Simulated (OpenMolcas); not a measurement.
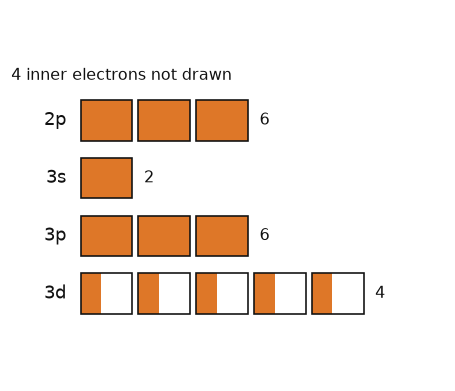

The outer shells of the leading configuration of the lowest level: a box for each of the 2l + 1 orbitals, shaded by the share of the shell that is filled, with the electron count at the right.

**Multiconfigurational calculation: Mn³⁺ (part 1 of 2)**

Mn³⁺, among 5 point charges of −2 e at 1.84 Å, square pyramid (C4v), axial distortion 0.91, whose field is part of the energies. Computed at this level: state-averaged CASSCF, active space 4 electrons in the shell 3d, basis ANO-RCC-VTZP, DKH2 scalar Hamiltonian, spin-orbit coupling by RASSI with atomic mean-field integrals (OpenMolcas).

The program's output (extracts):
```
--- SEWARD ---
Basis set label: MN.ANO-RCC...6S5P3D2F1G.

      Electronic valence basis set:
      ------------------
      Associated Effective Charge  25.000000 au
      Associated Actual Charge     25.000000 au
      Nuclear Model: Point charge

      Shell  nPrim  nBasis  Cartesian Spherical Contaminant
         s      21       6        X
         p      15       5        X
         d      10       3                 X
         f       6       2                 X
         g       4       1                 X
                  Relativistic Douglas-Kroll-Hess integrals:
                    - DKH order of Hamiltonian: 2
                    - DKH order of Properties : 0
                  Atomic mean-field integrals
--- RASSCF ---
Wave function specifications:
      -----------------------------

      Number of closed shell electrons          18
      Number of electrons in active shells       4
      Max number of holes in RAS1 space          0
      Max nr of electrons in RAS3 space          0
      Number of inactive orbitals                9
      Number of active orbitals                  5
      Number of secondary orbitals              45
      Spin quantum number                      2.0
      State symmetry                             1
Orbital specifications:
      -----------------------

      Symmetry species                           1
                                                 a
      Frozen orbitals                            0
      Inactive orbitals                          9
      Active orbitals                            5
      RAS1 orbitals                              0
      RAS2 orbitals                              5
      RAS3 orbitals                              0
      Secondary orbitals                        45
      Deleted orbitals                           0
      Number of basis functions                 59
      Number of CSFs                             5
      Number of root(s) required                 5
      Iter CI   SX   CI       RASSCF       Energy    max ROT     max BLB   max BLB  Level Ln srch  Step   QN
          iter iter root      energy       change     param      element    value   shift minimum  type update
 Nr of preliminary CI iterations:   1
      Total energies have been shifted. Add                -1000.00 au
        1   1   16    0  -164.03416251    0.00E+00  -1.80E-01*   8  22 1 -3.41E-01*  0.20   0.00    SX    NO
        2   1   18    0  -164.23593709   -2.02E-01*  1.07E-01*   9  23 1  1.88E-01*  0.43   0.00    SX    NO
        3   1   17    0  -164.25678712   -2.09E-02* -2.95E-02    8  22 1 -6.67E-02*  0.32   0.00    SX    NO
        4   1   16    0  -164.26010631   -3.32E-03* -3.36E-02    9  23 1  3.07E-02*  0.36   0.00    SX    NO
        5   1   15    0  -164.26099315   -8.87E-04*  4.51E-03    9  23 1 -1.80E-02*  0.33   0.76    QN   YES
        6   1   14    0  -164.26127586   -2.83E-04*  1.07E-02    9  23 1 -4.11E-03*  0.34   1.46    QN   YES
        7   1   14    0  -164.26136213   -8.63E-05*  4.22E-03   12  29 1 -1.28E-03*  0.34   1.40    LS   YES
        8   1   14    0  -164.26136973   -7.61E-06* -2.87E-03    7  21 1  2.44E-03*  0.34   1.01    QN   YES
        9   1   12    0  -164.26137764   -7.91E-06* -1.26E-03    7  21 1  6.59E-04*  0.34   1.44    LS   YES
       10   1   11    0  -164.26137846   -8.20E-07*  2.43E-04    9  23 1 -2.18E-04*  0.34   1.00    QN   YES
       11   1    9    0  -164.26137855   -8.34E-08*  7.92E-05    9  23 1 -5.95E-05   0.34   1.35    QN   YES
       12   1    7    0  -164.26137856   -7.62E-09   2.65E-06    7  13 1  4.82E-06   0.34   0.98    QN   YES
      Convergence after 12 iterations
       13   1    7    0  -164.26137856   -4.46E-11   2.65E-06    9  12 1 -1.05E-06   0.34   0.98    QN   YES
      Natural orbitals and occupation numbers for root  1
      sym 1:   1.000000   1.000000   1.000000   0.000000   1.000000
      Natural orbitals and occupation numbers for root  2
      sym 1:  -0.000000   1.000000   1.000000   1.000000   1.000000
      Natural orbitals and occupation numbers for root  3
      sym 1:   1.000000   0.000000   1.000000   1.000000   1.000000
::    RASSCF root number  1 Total energy:  -1164.29344250
::    RASSCF root number  2 Total energy:  -1164.27248327
::    RASSCF root number  3 Total energy:  -1164.24783585
::    RASSCF root number  4 Total energy:  -1164.24783585
::    RASSCF root number  5 Total energy:  -1164.24529530
--- RASSCF ---
Wave function specifications:
      -----------------------------

      Number of closed shell electrons          18
      Number of electrons in active shells       4
      Max number of holes in RAS1 space          0
      Max nr of electrons in RAS3 space          0
      Number of inactive orbitals                9
      Number of active orbitals                  5
      Number of secondary orbitals              45
      Spin quantum number                      1.0
      State symmetry                             1
Orbital specifications:
      -----------------------

      Symmetry species                           1
                                                 a
      Frozen orbitals                            0
      Inactive orbitals                          9
      Active orbitals                            5
      RAS1 orbitals                              0
      RAS2 orbitals                              5
      RAS3 orbitals                              0
      Secondary orbitals                        45
      Deleted orbitals                           0
      Number of basis functions                 59
      Number of CSFs                            45
      Number of root(s) required                45
      Iter CI   SX   CI       RASSCF       Energy    max ROT     max BLB   max BLB  Level Ln srch  Step   QN
          iter iter root      energy       change     param      element    value   shift minimum  type update
 Nr of preliminary CI iterations:   1
      Total energies have been shifted. Add                -1000.00 au
        1   1   16    0  -164.10254272    0.00E+00   4.20E-02   10  27 1 -1.57E-02*  0.31   0.00    SX    NO
        2   1   16    0  -164.10404808   -1.51E-03*  1.33E-02    7  23 1 -2.71E-02*  0.27   0.00    SX    NO
        3   1   15    0  -164.10428364   -2.36E-04*  1.17E-02    7  23 1  9.65E-03*  0.29   0.00    SX    NO
        4   1   15    0  -164.10436150   -7.79E-05*  5.36E-03    7  23 1 -8.48E-03*  0.28   0.00    SX    NO
        5   1   14    0  -164.10438982   -2.83E-05*  2.60E-03    7  23 1  4.40E-03*  0.29   0.62    QN   YES
        6   1   12    0  -164.10440717   -1.74E-05*  6.64E-04   12  29 1 -1.96E-04*  0.28   1.04    QN   YES
        7   1   11    0  -164.10440757   -4.05E-07*  5.75E-04    7  23 1 -1.41E-04*  0.28   1.87    LS   YES
        8   1   11    0  -164.10440768   -1.12E-07*  5.87E-05    7  23 1 -1.60E-04*  0.28   1.00    QN   YES
        9   1    7    0  -164.10440771   -2.55E-08*  8.19E-06    9  21 1 -9.88E-06   0.28   1.12    QN   YES
       10   1    4    0  -164.10440771   -3.71E-10   5.47E-07    7  23 1  2.41E-06   0.28   1.05    QN   YES
      Convergence after 10 iterations
       11   1    4    0  -164.10440771   -4.77E-12   5.47E-07    7  23 1  7.04E-07   0.28   1.05    QN   YES
      Natural orbitals and occupation numbers for root  1
      sym 1:   1.009285   0.976718   0.032666   0.990666   0.990666
      Natural orbitals and occupation numbers for root  2
      sym 1:   1.017013   0.998206   0.070840   0.959509   0.954432
      Natural orbitals and occupation numbers for root  3
      sym 1:   0.998206   0.954432   0.070840   1.017013   0.959509
::    RASSCF root number  1 Total energy:  -1164.19099280
::    RASSCF root number  2 Total energy:  -1164.17971942
::    RASSCF root number  3 Total energy:  -1164.17971942
::    RASSCF root number  4 Total energy:  -1164.17796973
::    RASSCF root number  5 Total energy:  -1164.17148584
::    RASSCF root number  6 Total energy:  -1164.17093075
::    RASSCF root number  7 Total energy:  -1164.16415841
::    RASSCF root number  8 Total energy:  -1164.16415841
::    RASSCF root number  9 Total energy:  -1164.16340677
::    RASSCF root number 10 Total energy:  -1164.16340677
::    RASSCF root number 11 Total energy:  -1164.16118349
::    RASSCF root number 12 Total energy:  -1164.16034806
::    RASSCF root number 13 Total energy:  -1164.15666129
::    RASSCF root number 14 Total energy:  -1164.15666129
::    RASSCF root number 15 Total energy:  -1164.15470826
::    RASSCF root number 16 Total energy:  -1164.14901711
::    RASSCF root number 17 Total energy:  -1164.14868468
::    RASSCF root number 18 Total energy:  -1164.14868468
::    RASSCF root number 19 Total energy:  -1164.14018629
::    RASSCF root number 20 Total energy:  -1164.13709909
::    RASSCF root number 21 Total energy:  -1164.13657506
::    RASSCF root number 22 Total energy:  -1164.13657506
::    RASSCF root number 23 Total energy:  -1164.13118981
::    RASSCF root number 24 Total energy:  -1164.12932040
::    RASSCF root number 25 Total energy:  -1164.12932040
::    RASSCF root number 26 Total energy:  -1164.12911706
::    RASSCF root number 27 Total energy:  -1164.12351773
::    RASSCF root number 28 Total energy:  -1164.11232844
::    RASSCF root number 29 Total energy:  -1164.11232844
::    RASSCF root number 30 Total energy:  -1164.11138167
--- RASSCF ---
Wave function specifications:
      -----------------------------

      Number of closed shell electrons          18
      Number of electrons in active shells       4
      Max number of holes in RAS1 space          0
      Max nr of electrons in RAS3 space          0
      Number of inactive orbitals                9
      Number of active orbitals                  5
      Number of secondary orbitals              45
      Spin quantum number                      0.0
      State symmetry                             1
Orbital specifications:
      -----------------------

      Symmetry species                           1
                                                 a
      Frozen orbitals                            0
      Inactive orbitals                          9
      Active orbitals                            5
      RAS1 orbitals                              0
      RAS2 orbitals                              5
      RAS3 orbitals                              0
      Secondary orbitals                        45
      Deleted orbitals                           0
      Number of basis functions                 59
      Number of CSFs                            50
      Number of root(s) required                50
      Iter CI   SX   CI       RASSCF       Energy    max ROT     max BLB   max BLB  Level Ln srch  Step   QN
          iter iter root      energy       change     param      element    value   shift minimum  type update
 Nr of preliminary CI iterations:   1
      Total energies have been shifted. Add                -1000.00 au
        1   1   16    0  -164.02680321    0.00E+00  -1.15E-02   10  27 1 -7.07E-03*  0.28   0.00    SX    NO
        2   1   15    0  -164.02711866   -3.15E-04* -5.33E-03    7  23 1 -1.34E-02*  0.26   0.00    SX    NO
        3   1   15    0  -164.02717050   -5.18E-05* -3.84E-03    7  23 1  6.49E-03*  0.27   0.00    SX    NO
        4   1   15    0  -164.02719225   -2.18E-05* -2.63E-03    7  23 1 -5.30E-03*  0.27   0.00    SX    NO
        5   1   14    0  -164.02720262   -1.04E-05* -1.08E-03    7  23 1  3.53E-03*  0.27   0.59    LS   YES
        6   1   10    0  -164.02721279   -1.02E-05*  4.44E-05    7  23 1 -8.93E-05   0.27   1.01    QN   YES
        7   1    9    0  -164.02721280   -1.68E-08*  2.38E-05    7  23 1 -3.33E-05   0.27   1.41    QN   YES
        8   1    7    0  -164.02721281   -1.97E-09  -3.57E-06   11  30 1  1.50E-06   0.27   1.05    QN   YES
      Convergence after  8 iterations
        9   1    7    0  -164.02721281   -5.21E-11  -3.57E-06    7  20 1 -1.03E-06   0.27   1.05    QN   YES
      Natural orbitals and occupation numbers for root  1
      sym 1:   1.062758   0.962580   0.043774   0.968309   0.962580
      Natural orbitals and occupation numbers for root  2
      sym 1:   0.927427   1.094532   0.065203   0.818306   1.094532
      Natural orbitals and occupation numbers for root  3
      sym 1:   0.837410   1.123783   0.046061   0.970916   1.021830
::    RASSCF root number  1 Total energy:  -1164.13507310
::    RASSCF root number  2 Total energy:  -1164.13360930
::    RASSCF root number  3 Total energy:  -1164.13335148
::    RASSCF root number  4 Total energy:  -1164.13335148
::    RASSCF root number  5 Total energy:  -1164.12258267
::    RASSCF root number  6 Total energy:  -1164.11944278
::    RASSCF root number  7 Total energy:  -1164.11503392
::    RASSCF root number  8 Total energy:  -1164.11373945
::    RASSCF root number  9 Total energy:  -1164.11373945
::    RASSCF root number 10 Total energy:  -1164.11372675
::    RASSCF root number 11 Total energy:  -1164.10984365
::    RASSCF root number 12 Total energy:  -1164.10984364
::    RASSCF root number 13 Total energy:  -1164.10727945
::    RASSCF root number 14 Total energy:  -1164.10152759
::    RASSCF root number 15 Total energy:  -1164.10152759
::    RASSCF root number 16 Total energy:  -1164.09727744
::    RASSCF root number 17 Total energy:  -1164.09624368
::    RASSCF root number 18 Total energy:  -1164.09275458
::    RASSCF root number 19 Total energy:  -1164.09125560
::    RASSCF root number 20 Total energy:  -1164.09037342
::    RASSCF root number 21 Total energy:  -1164.08715312
::    RASSCF root number 22 Total energy:  -1164.08715311
::    RASSCF root number 23 Total energy:  -1164.06682434
::    RASSCF root number 24 Total energy:  -1164.06682434
::    RASSCF root number 25 Total energy:  -1164.06562688
::    RASSCF root number 26 Total energy:  -1164.05925466
::    RASSCF root number 27 Total energy:  -1164.05453002
::    RASSCF root number 28 Total energy:  -1164.05323240
::    RASSCF root number 29 Total energy:  -1164.05318009
::    RASSCF root number 30 Total energy:  -1164.04543197
```

(Continued in part 2.) Outcome of the run: converged.

Time and hardware: the OpenMolcas run behind this took 30 s (wall time) on one thread of Arm Neoverse V1. Command: `OMP_NUM_THREADS=1 MOLCAS_MEM=1689 MOLCAS_PROJECT=a pymolcas a.inp > a.log`. The host was shared, so the time is rough.
